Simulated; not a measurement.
## GaAs (F-43m): free strain along [001] against strain, fitted and tested on a withheld row

System: GaAs (F-43m), 1 Ga and 1 As in the cell. From the study “GaAs (F-43m) under biaxial strain in the (001) plane”.

Method: DFT PBE, scalar-relativistic, plane waves, PAW; PAW set soft_1. Settings shared by all rows: cutoff 420 eV, 12×12×12 k-mesh. At strain (%) 1 the gap on the mesh is under 0.05 eV, where mesh and smearing no longer suit, so this member is left out. Only the zone centre was solved, so an instability at another wavevector cannot show here.

Stress is positive in compression; energies are extrapolated to zero smearing, and E0 is that at rest; members with a gap under 0.05 eV are left out; the edges not held and the atoms are relaxed in each cell.

The table, with one value held back:

| strain (%) | free strain along [001] (%) |
| --- | --- |
| -4 | ? |
| -3 | 2.485 |
| -2 | 1.661 |
| -1 | 0.833 |
| 0 | 0.000 |
| 2 | -1.677 |
| 3 | -2.538 |
| 4 | -3.414 |

**Question.** What free strain along [001] should the row at strain = -4 % hold? Fit a suitable law to the other rows.

**Law.** A free edge answers a strain in proportion at first, so a cubic holds the ratio and its change. In symbols, y = c0 + c1 x + c2 x² + c3 x³, both in %, with free strain along [001] in %.

**Fit.** Least squares on 7 rows gives c0 = 0.0028962, c1 = -0.8321, c2 = -0.0031984 and c3 = -5.7843e-4.

| strain (%) | computed | fit | computed − fit |
| --- | --- | --- | --- |
| -3 | 2.485 | 2.4860 | -0.0010 |
| -2 | 1.661 | 1.6589 | 0.0021 |
| -1 | 0.833 | 0.8324 | 0.0006 |
| 0 | 0.000 | 0.0029 | -0.0029 |
| 2 | -1.677 | -1.6787 | 0.0017 |
| 3 | -2.538 | -2.5378 | -0.0002 |
| 4 | -3.414 | -3.4137 | -0.0003 |

At zero strain the ratio is −c1 = 0.832, which for a (001) plane of a cubic crystal is 2 C12/C11.

**Prediction.** At strain = -4 % the law predicts 3.3171 %. The computed value is 3.306 %, 0.0111 below the prediction (0.3 % of it). The row lies beyond the fitted rows, so this is an extrapolation. The miss is 7.1 times the rms residual of the fit, 0.0016.

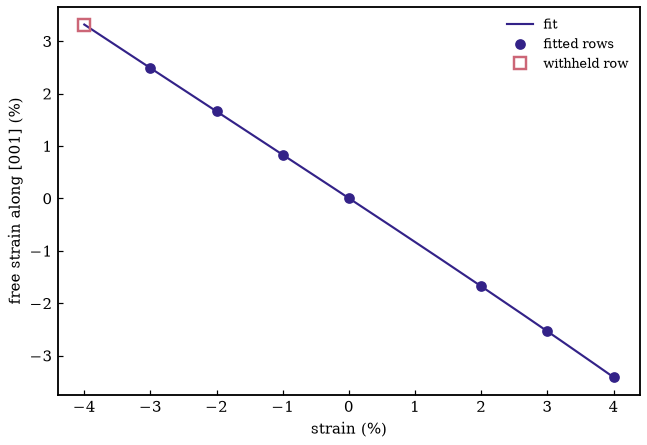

The rows, the fitted law and the withheld row.

Wall times in the study that this comes from, which may hold more runs than are used here (PBE, GaAs, 2 atoms, k-mesh 12×12×12, cutoff 420 eV), all on 4 threads of Arm Neoverse V1, shared host:

| run | runs | wall time |
| --- | --- | --- |
| cell relaxation | 9 | 4.5 to 16 s each |
| DFPT phonons | 8 | 14 to 35 s each |

[Hosts, paths, dates, database ids (printed as entryN), source tags and the programs' standing remarks are cut or masked in the printed files.]
